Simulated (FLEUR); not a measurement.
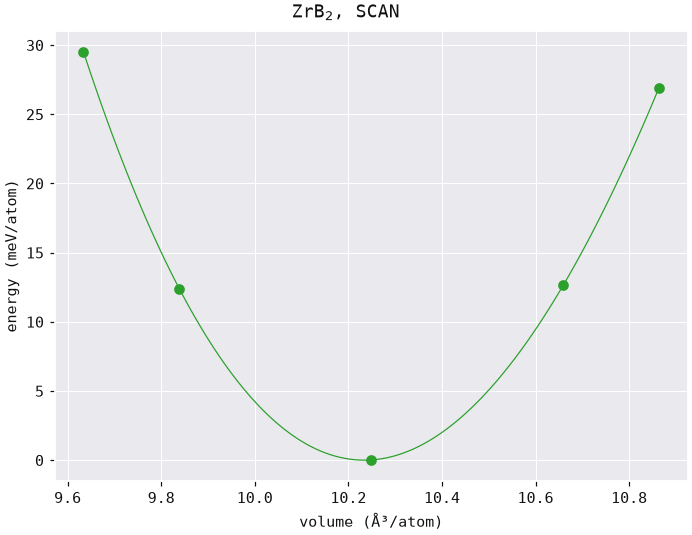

The picture above shows the energy against volume for ZrB₂, space group P6/mmm (No. 191).

The given structure:
```cif
data_structure
_symmetry_space_group_name_H-M 'P 1'
_symmetry_Int_Tables_number 1
_cell_length_a 3.1700
_cell_length_b 3.1700
_cell_length_c 3.5330
_cell_angle_alpha 90.000
_cell_angle_beta 90.000
_cell_angle_gamma 120.000
_cell_volume 30.75
loop_
_atom_site_label
_atom_site_type_symbol
_atom_site_fract_x
_atom_site_fract_y
_atom_site_fract_z
_atom_site_occupancy
Zr1 Zr 0.00000 0.00000 0.00000 1
B1 B 0.66667 0.33333 0.50000 1
B2 B 0.33333 0.66667 0.50000 1
```

Calculation (FLEUR MaX-R8.1 (later development tree)): all-electron LAPW DFT, no spin polarisation; energies at scaled volumes of the given cell, shape and fractions fixed, counted from the fit's minimum, third-order Birch-Murnaghan fit. Level: SCAN.

| setting | value |
| --- | --- |
| k mesh | 10×10×8 |
| occupations | Fermi–Dirac |
| smearing width | 0.05 eV |
| potentials | all electron |
| program settings | basis FLAPW, kmax 4.65 1/bohr |

This calculation gives: equilibrium volume 10.23 Å³/atom and bulk modulus 244 GPa.

Now the level changes from SCAN to AM05. How do these quantities change?

The equilibrium volume falls from 10.23 to 10.04 Å³/atom (−1.9 %) and the bulk modulus rises from 244 to 252 GPa (+3.3 %).

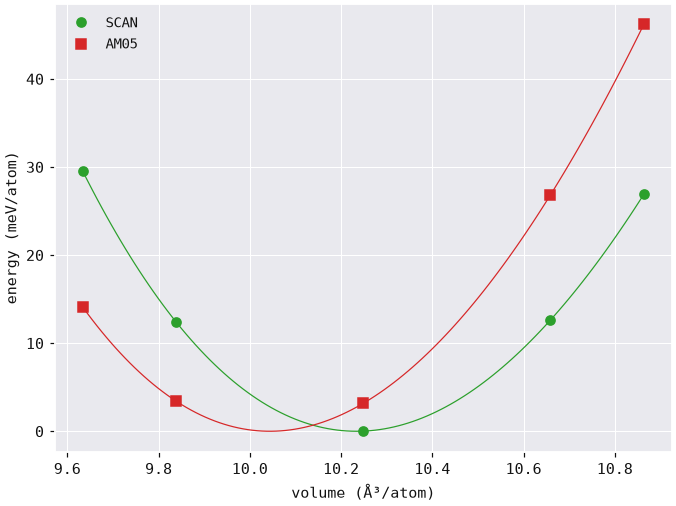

The two results together.

For both, limits of the calculation: shape and atomic fractions are frozen while scaling, which makes layered, chain and framework solids too stiff.

V0 and the bulk modulus come from third-order Birch–Murnaghan fits.
